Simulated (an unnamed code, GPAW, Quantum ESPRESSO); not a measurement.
# Bands by layer and vacuum level of monolayer Al2O3, part 7 of 9

Aim: the bands that angle-resolved photoemission would see on monolayer Al2O3, and the vacuum level.

unnamed code, Quantum ESPRESSO 7.5 and GPAW 26.7.0; DFT, LDA, plane-wave PAW, default files, scalar-relativistic (the session's first sound run).

So far. Step 4 (Layer-resolved bands, DOS and potential): The largest force component on a free atom is 0.078 eV/Å. The relaxation held a dispersion term that this run leaves out, so the two needn't agree; the term doesn't enter the levels.

## (9) Quantum ESPRESSO: bands

Level of this step: DFT, LDA, plane waves, ultrasoft GBRV pseudopotentials, scalar-relativistic (Quantum ESPRESSO).

The bands are solved at chosen points on the fixed potential, and their plane-wave coefficients give each state's share by layer.

bands.in reads:

```
&control
  calculation = 'bands'
  prefix = 'pes'
  outdir = './tmp'
  pseudo_dir = './pp'
  verbosity = 'high'
/
&system
  ibrav = 0
  nat = 5
  ntyp = 2
  ecutwfc = 40.0
  ecutrho = 200.0
  occupations = 'smearing'
  nbnd = 20
  smearing = 'fd'
  degauss = 0.00147
/
&electrons
  conv_thr = 3e-08
  mixing_beta = 0.3
  electron_maxstep = 120
  mixing_mode = 'local-TF'
  diago_full_acc = .true.
/
ATOMIC_SPECIES
O 15.9990 o_lda_v1.2.uspp.F.UPF
Al 26.9815 al_lda_v1.uspp.F.UPF
CELL_PARAMETERS angstrom
 2.884324948 0.000000000 0.000000000
 -1.442162474 2.497898678 0.000000000
 0.000000000 0.000000000 19.151436989
ATOMIC_POSITIONS crystal
O 0.333333333 0.666666667 0.604969555
Al 0.000000000 -0.000000000 0.571326808
O 0.666666667 0.333333333 0.500000000
Al 0.000000000 -0.000000000 0.428673192
O 0.333333333 0.666666667 0.395030445
K_POINTS crystal
48
 0.33333333 0.33333333 0.00000000 1
 0.31666667 0.31666667 0.00000000 1
 0.30000000 0.30000000 0.00000000 1
 0.28333333 0.28333333 0.00000000 1
 0.26666667 0.26666667 0.00000000 1
 0.25000000 0.25000000 0.00000000 1
 ! [... 40 more points ...]
 0.36666667 0.26666667 0.00000000 1
 0.35000000 0.30000000 0.00000000 1
```

The run is started by

```
> OMP_NUM_THREADS=1 mpirun -n 4 pw.x -nk 4 -in bands.in > bands.out
```

The program printed:

```text
[banner, memory and clock lines left out]
Program PWSCF v.7.5 starts

          URL

     Atomic positions and unit cell read from directory:
     ./tmp/pes.save/

     Message from routine setup:
     using ibrav=0 with symmetry is DISCOURAGED, use correct ibrav instead

     G-vector sticks info

     bravais-lattice index     =            0
     lattice parameter (alat)  =       5.4506  a.u.
     unit-cell volume          =     931.1443 (a.u.)^3
     number of atoms/cell      =            5
     number of atomic types    =            2
     number of electrons       =        24.00
     number of Kohn-Sham states=           20
     kinetic-energy cutoff     =      40.0000  Ry
     charge density cutoff     =     200.0000  Ry
     Exchange-correlation= SLA  PZ   NOGX NOGC
                           (   1   1   0   0   0   0   0)

     celldm(1)=   5.450584  celldm(2)=   0.000000  celldm(3)=   0.000000
     celldm(4)=   0.000000  celldm(5)=   0.000000  celldm(6)=   0.000000

     crystal axes: (cart. coord. in units of alat)
               a(1) = (   1.000000   0.000000   0.000000 )
               a(2) = (  -0.500000   0.866025   0.000000 )
               a(3) = (   0.000000   0.000000   6.639833 )

     reciprocal axes: (cart. coord. in units 2 pi/alat)
               b(1) = (  1.000000  0.577350 -0.000000 )
               b(2) = (  0.000000  1.154701  0.000000 )
               b(3) = (  0.000000 -0.000000  0.150606 )

     PseudoPot. # 1 for O  read from file:
     ./pp/o_lda_v1.2.uspp.F.UPF
     Pseudo is Ultrasoft + core correction, Zval =  6.0
     Generated by new atomic code, or converted to UPF format
     Using radial grid of  737 points,  5 beta functions with:
                l(1) =   0
                l(2) =   0
                l(3) =   1
                l(4) =   1
                l(5) =   2
     Q(r) pseudized with  8 coefficients,  rinner =    0.900   0.900   0.900
                                                       0.900   0.900

     PseudoPot. # 2 for Al read from file:
     ./pp/al_lda_v1.uspp.F.UPF
     Pseudo is Ultrasoft + core correction, Zval =  3.0
     Generated by new atomic code, or converted to UPF format
     Using radial grid of  893 points,  3 beta functions with:
                l(1) =   0
                l(2) =   1
                l(3) =   2
     Q(r) pseudized with  8 coefficients,  rinner =    0.900   0.900   0.900
                                                       0.900   0.900

     atomic species   valence    mass     pseudopotential
     O                 6.00    15.99900     O ( 1.00)
     Al                3.00    26.98150     Al( 1.00)

     12 Sym. Ops. (no inversion) found

                                    s                        frac. trans.

      isym =  1     identity

 cryst.   s( 1) = (     1          0          0      )
                  (     0          1          0      )
                  (     0          0          1      )

 cart.    s( 1) = (  1.0000000  0.0000000  0.0000000 )
                  (  0.0000000  1.0000000  0.0000000 )
                  (  0.0000000  0.0000000  1.0000000 )

      isym =  2     180 deg rotation - cart. axis [0,1,0]

 cryst.   s( 2) = (    -1          0          0      )
                  (     1          1          0      )
                  (     0          0         -1      )

 cart.    s( 2) = ( -1.0000000  0.0000000  0.0000000 )
                  (  0.0000000  1.0000000  0.0000000 )
                  (  0.0000000  0.0000000 -1.0000000 )

      isym =  3     120 deg rotation - cryst. axis [0,0,1]

 cryst.   s( 3) = (     0          1          0      )
                  (    -1         -1          0      )
                  (     0          0          1      )

 cart.    s( 3) = ( -0.5000000 -0.8660254  0.0000000 )
                  (  0.8660254 -0.5000000  0.0000000 )
                  (  0.0000000  0.0000000  1.0000000 )

      isym =  4     120 deg rotation - cryst. axis [0,0,-1]

 cryst.   s( 4) = (    -1         -1          0      )
                  (     1          0          0      )
                  (     0          0          1      )

 cart.    s( 4) = ( -0.5000000  0.8660254  0.0000000 )
                  ( -0.8660254 -0.5000000  0.0000000 )
                  (  0.0000000  0.0000000  1.0000000 )

      isym =  5     180 deg rotation - cryst. axis [1,-1,0]

 cryst.   s( 5) = (     0         -1          0      )
[...]
cart.    s( 5) = (  0.5000000 -0.8660254  0.0000000 )
[...]
isym =  6     180 deg rotation - cryst. axis [2,1,0]

 cryst.   s( 6) = (     1          1          0      )
[...]
cart.    s( 6) = (  0.5000000  0.8660254  0.0000000 )
[...]
isym =  7     inv. 180 deg rotation - cart. axis [0,0,1]

 cryst.   s( 7) = (     1          0          0      )
[...]
cart.    s( 7) = (  1.0000000  0.0000000  0.0000000 )
[...]
isym =  8     inv. 180 deg rotation - cart. axis [1,0,0]

 cryst.   s( 8) = (    -1          0          0      )
[...]
cart.    s( 8) = ( -1.0000000  0.0000000  0.0000000 )
[...]
isym =  9     inv.  60 deg rotation - cryst. axis [0,0,1]

 cryst.   s( 9) = (    -1         -1          0      )
[...]
cart.    s( 9) = ( -0.5000000  0.8660254  0.0000000 )
[...]
isym = 10     inv.  60 deg rotation - cryst. axis [0,0,-1]

 cryst.   s(10) = (     0          1          0      )
[...]
cart.    s(10) = ( -0.5000000 -0.8660254  0.0000000 )
[...]
isym = 11     inv. 180 deg rotation - cryst. axis [0,1,0]

 cryst.   s(11) = (     1          1          0      )
                  (     0         -1          0      )
                  (     0          0          1      )

 cart.    s(11) = (  0.5000000  0.8660254  0.0000000 )
                  (  0.8660254 -0.5000000  0.0000000 )
                  (  0.0000000  0.0000000  1.0000000 )

      isym = 12     inv. 180 deg rotation - cryst. axis [1,1,0]

 cryst.   s(12) = (     0         -1          0      )
                  (    -1          0          0      )
                  (     0          0          1      )

 cart.    s(12) = (  0.5000000 -0.8660254  0.0000000 )
                  ( -0.8660254 -0.5000000  0.0000000 )
                  (  0.0000000  0.0000000  1.0000000 )

   Cartesian axes

     site n.     atom                  positions (alat units)
         1        O      tau(   1) = (  -0.0000000   0.5773503   4.0168970  )
         2        Al     tau(   2) = (   0.0000000   0.0000000   3.7935148  )
[...]
k(    7) = (   0.2333333   0.4041452   0.0000000), wk =   0.0416667
        k(    8) = (   0.2166667   0.3752777   0.0000000), wk =   0.0416667
        k(    9) = (   0.2000000   0.3464102   0.0000000), wk =   0.0416667
        k(   10) = (   0.1833333   0.3175426   0.0000000), wk =   0.0416667
        k(   11) = (   0.1666667   0.2886751   0.0000000), wk =   0.0416667
        k(   12) = (   0.1500000   0.2598076   0.0000000), wk =   0.0416667
        k(   13) = (   0.1333333   0.2309401   0.0000000), wk =   0.0416667
        k(   14) = (   0.1166667   0.2020726   0.0000000), wk =   0.0416667
        k(   15) = (   0.1000000   0.1732051   0.0000000), wk =   0.0416667
        k(   16) = (   0.0833333   0.1443376   0.0000000), wk =   0.0416667
[...]
cryst. coord.
[...]
k(   41) = (   0.4666667   0.0666667   0.0000000), wk =   0.0416667
        k(   42) = (   0.4500000   0.1000000   0.0000000), wk =   0.0416667
        k(   43) = (   0.4333333   0.1333333   0.0000000), wk =   0.0416667
        k(   44) = (   0.4166667   0.1666667   0.0000000), wk =   0.0416667
        k(   45) = (   0.4000000   0.2000000   0.0000000), wk =   0.0416667
        k(   46) = (   0.3833333   0.2333333   0.0000000), wk =   0.0416667
        k(   47) = (   0.3666667   0.2666667   0.0000000), wk =   0.0416667
        k(   48) = (   0.3500000   0.3000000   0.0000000), wk =   0.0416667

     Dense  grid:    44623 G-vectors     FFT dimensions: (  25,  25, 180)

     Smooth grid:    31549 G-vectors     FFT dimensions: (  24,  24, 150)

     The potential is recalculated from file :
     ./tmp/pes.save/charge-density

     negative rho (up, down):  3.092E-04 0.000E+00
     Starting wfcs are   20 randomized atomic wfcs

     Band Structure Calculation
     Davidson diagonalization with overlap

     Computing kpt #:     1  of    12 on this pool

     Computing kpt #:     2  of    12 on this pool

     Computing kpt #:     3  of    12 on this pool

     Computing kpt #:     4  of    12 on this pool

     Computing kpt #:     5  of    12 on this pool

     Computing kpt #:     6  of    12 on this pool

     Computing kpt #:     7  of    12 on this pool

     Computing kpt #:     8  of    12 on this pool

     Computing kpt #:     9  of    12 on this pool

     Computing kpt #:    10  of    12 on this pool

     Computing kpt #:    11  of    12 on this pool

     Computing kpt #:    12  of    12 on this pool

     ethr =  1.25E-10,  avg # of iterations = 43.7

     End of band structure calculation

          k = 0.3333 0.5774 0.0000 (  3966 PWs)   bands (ev):

   -19.8933 -19.8593 -19.8118  -9.4108  -8.9315  -7.9309  -7.7960  -7.5466
    -6.5219  -4.8693  -4.7512  -3.6058   5.7795   6.0197   7.3525   8.5560
     8.5831   9.2152   9.3851   9.6402

          k = 0.3167 0.5485 0.0000 (  3962 PWs)   bands (ev):

   -19.9648 -19.8176 -19.7986  -9.4096  -8.9566  -7.9382  -7.7462  -7.5306
    -6.4784  -4.9564  -4.6712  -3.6135   5.7466   6.0282   7.3224   8.4936
     8.5235   9.1210   9.5330   9.6364

          k = 0.3000 0.5196 0.0000 (  3970 PWs)   bands (ev):

   -20.0693 -19.8363 -19.7286  -9.3941  -9.0101  -7.9815  -7.6177  -7.4499
    -6.3683  -5.0990  -4.5491  -3.6368   5.6571   6.0582   7.2597   8.2669
     8.3856   9.0066   9.6133   9.7744

          k = 0.2833 0.4907 0.0000 (  3978 PWs)   bands (ev):

   -20.1925 -19.8692 -19.6653  -9.3498  -9.0605  -8.0449  -7.4424  -7.3063
    -6.2184  -5.2569  -4.4229  -3.6754   5.5257   6.1132   7.1938   7.9628
     8.1370   8.9201   9.5481  10.0179

          k = 0.2667 0.4619 0.0000 (  3986 PWs)   bands (ev):

   -20.3325 -19.9171 -19.6115  -9.2680  -9.0880  -8.0955  -7.2439  -7.1260
    -6.0461  -5.4209  -4.2976  -3.7287   5.3655   6.1913   7.1387   7.6239
     7.8158   8.8576   9.4458   9.7451

          k = 0.2500 0.4330 0.0000 (  3983 PWs)   bands (ev):

   -20.4867 -19.9798 -19.5690  -9.1447  -9.0832  -8.1139  -7.0387  -6.9271
    -5.8618  -5.5822  -4.1762  -3.7957   5.1858   6.2833   7.0898   7.2798
     7.4701   8.8172   9.1776   9.3383

          k = 0.2333 0.4041 0.0000 (  3973 PWs)   bands (ev):

   -20.6518 -20.0561 -19.5390  -9.0439  -8.9799  -8.0899  -6.8419  -6.7211
    -5.7278  -5.6726  -4.0608  -3.8745   4.9913   6.3579   6.9511   6.9705
     7.2234   8.6411   8.7929   9.1878

          k = 0.2167 0.3753 0.0000 (  3987 PWs)   bands (ev):

   -20.8244 -20.1443 -19.5219  -8.9725  -8.7764  -8.0179  -6.6738  -6.5159
    -5.8370  -5.4836  -3.9631  -3.9537   4.7823   6.2986   6.6259   6.8131
     7.1849   8.1376   8.6632   8.8705

          k = 0.2000 0.3464 0.0000 (  3991 PWs)   bands (ev):

[...]
7.1794   7.6961   8.2859   8.8514

          k = 0.1833 0.3175 0.0000 (  3985 PWs)   bands (ev):

[...]
7.0400   7.4273   7.9528   8.6703

          k = 0.1667 0.2887 0.0000 (  3975 PWs)   bands (ev):

[...]
6.9315   7.3378   7.7619   8.4919

          k = 0.1500 0.2598 0.0000 (  3979 PWs)   bands (ev):

[...]
6.7599   7.2013   7.7567   8.4492

          k = 0.1333 0.2309 0.0000 (  3987 PWs)   bands (ev):

[...]
6.5031   6.9834   7.7958   8.5235

          k = 0.1167 0.2021 0.0000 (  4007 PWs)   bands (ev):

[...]
6.2338   6.7300   7.7225   8.5971

          k = 0.1000 0.1732 0.0000 (  4025 PWs)   bands (ev):

[...]
5.9791   6.4782   7.5592   8.5598

          k = 0.0833 0.1443 0.0000 (  4025 PWs)   bands (ev):

[...]
5.7502   6.2487   7.3796   8.4758

[...]
k = 0.4667 0.3464 0.0000 (  3936 PWs)   bands (ev):

[...]
8.6324   9.0677   9.3494  10.2174

          k = 0.4500 0.3753 0.0000 (  3942 PWs)   bands (ev):

[...]
8.6602   9.0821   9.3659  10.1984

          k = 0.4333 0.4041 0.0000 (  3956 PWs)   bands (ev):

[...]
8.6840   9.0986   9.3941  10.1568

          k = 0.4167 0.4330 0.0000 (  3960 PWs)   bands (ev):

[...]
8.6905   9.1144   9.4366  10.1021

          k = 0.4000 0.4619 0.0000 (  3954 PWs)   bands (ev):

   -20.1772 -19.8727 -19.6935  -9.5468  -9.2644  -7.8556  -7.4223  -7.1244
    -5.8646  -5.2623  -4.4711  -3.7258   5.2049   5.9595   6.6462   7.7295
     8.6696   9.1266   9.4921   9.9846

          k = 0.3833 0.4907 0.0000 (  3966 PWs)   bands (ev):

   -20.1077 -19.8499 -19.7183  -9.4846  -9.1501  -7.8299  -7.5545  -7.3777
    -6.1149  -5.1630  -4.5223  -3.6737   5.4461   6.0140   6.9320   7.9822
     8.6237   9.1332   9.5523   9.8195

          k = 0.3667 0.5196 0.0000 (  3960 PWs)   bands (ev):

   -20.0332 -19.8304 -19.7550  -9.4389  -9.0421  -7.8752  -7.5931  -7.5712
    -6.3275  -5.0563  -4.5934  -3.6362   5.6306   6.0289   7.1638   8.2546
     8.5745   9.1376   9.6035   9.6609

          k = 0.3500 0.5485 0.0000 (  3964 PWs)   bands (ev):

   -19.9564 -19.8168 -19.8058  -9.4157  -8.9613  -7.9206  -7.7425  -7.5509
    -6.4720  -4.9463  -4.6815  -3.6134   5.7430   6.0245   7.3084   8.4872
     8.5522   9.1607   9.4998   9.6330

     XML data file, pseudopotentials, collected wavefunctions

```

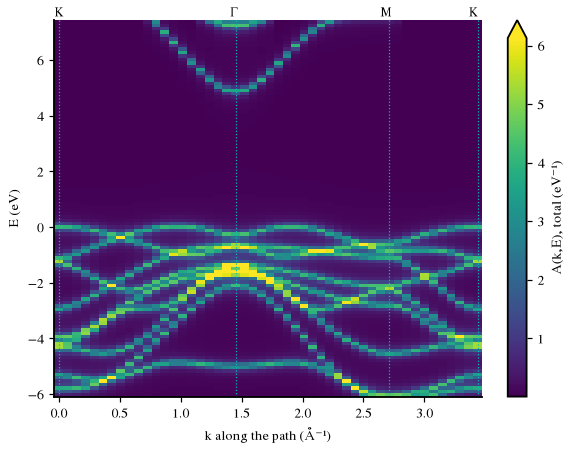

A(k,E), total over k along the path and E. Zero: valence-band maximum.

Peaks of A(k,E) at the labelled points: for each region the eleven nearest the zero at most, each over 6 % of that point's highest, and the highest may be left out; weight and spread sum the levels within three half widths or 0.3 eV, so near peaks share levels. Peaks of the spectral function, the first 40 of 63 rows:

| point | weight on | E (eV) | A (1/eV) | weight near the peak | rms spread of levels (eV) |
| --- | --- | --- | --- | --- | --- |
| K | total | -5.81 | 4.122 | 1 | 0 |
| K | total | -5.33 | 4.152 | 1 | 0 |
| K | total | -4.31 | 5.278 | 2 | 0.067 |
| K | total | -4.21 | 5.46 | 3 | 0.159 |
| K | total | -3.95 | 4.573 | 2 | 0.125 |
| K | total | -2.93 | 4.017 | 1 | 0 |
| K | total | -1.25 | 5.374 | 2 | 0.059 |
| K | total | -1.17 | 5.375 | 2 | 0.059 |
| K | total | -0.01 | 4.011 | 1 | 0 |
| K | top | -5.81 | 0.65 | 0.153 | 0 |
| K | top | -5.33 | 1.172 | 0.286 | 0 |
| K | top | -4.19 | 2.042 | 0.979 | 0.139 |
| K | top | -3.95 | 1.982 | 0.897 | 0.125 |
| K | top | -2.93 | 1.265 | 0.315 | 0 |
| K | top | -1.15 | 1.804 | 0.59 | 0.056 |
| K | top | -0.01 | 1.368 | 0.341 | 0 |
| K | middle | -5.81 | 2.111 | 0.523 | 0 |
| K | middle | -5.33 | 0.852 | 0.195 | 0 |
| K | middle | -4.33 | 2.706 | 0.683 | 0.017 |
| K | middle | -2.93 | 1.362 | 0.342 | 0 |
| K | middle | -1.27 | 1.822 | 0.474 | 0.027 |
| K | middle | -0.01 | 0.877 | 0.219 | 0 |
| Γ | total | -5.01 | 3.951 | 1 | 0 |
| Γ | total | -2.11 | 4.342 | 1 | 0 |
| Γ | total | -1.65 | 8.719 | 4 | 0.138 |
| Γ | total | -1.39 | 8.72 | 4 | 0.138 |
| Γ | total | -0.69 | 8.239 | 2 | 0 |
| Γ | total | -0.27 | 4.299 | 1 | 0 |
| Γ | total | 4.89 | 3.97 | 1 | 0 |
| Γ | total | 7.23 | 4.383 | 2 | 0.113 |
| Γ | top | -5.01 | 0.612 | 0.154 | 0 |
| Γ | top | -2.11 | 1.562 | 0.361 | 0 |
| Γ | top | -1.65 | 2.967 | 1.597 | 0.136 |
| Γ | top | -1.39 | 3.947 | 1.597 | 0.136 |
| Γ | top | -0.69 | 1.215 | 0.277 | 0 |
| Γ | top | -0.27 | 1.322 | 0.318 | 0 |
| Γ | top | 4.89 | 0.645 | 0.162 | 0 |
| Γ | top | 7.23 | 1.882 | 0.779 | 0.112 |
| Γ | middle | -5.01 | 1.43 | 0.362 | 0 |
| Γ | middle | -2.11 | 0.455 | 0.094 | 0 |

Levels are drawn here with a half width of 0.08 eV, so heights of A(k,E) don't compare between steps with other widths.

(Part 7 of 9 ends here.)

[Logs are printed without paths, hosts, clocks, repeated set-up lines and the standing remarks that a program may print on its own settings, such as how far it seeks lower states.]

[Hosts, paths, dates, database ids (printed as entryN), source tags and the programs' standing remarks are cut or masked in the printed files.]

[Maps of the electrostatic potential energy from the unnamed code leave out the sawtooth potential of an applied field or a dipole correction, so their vacuum need not be flat; work functions include it.]
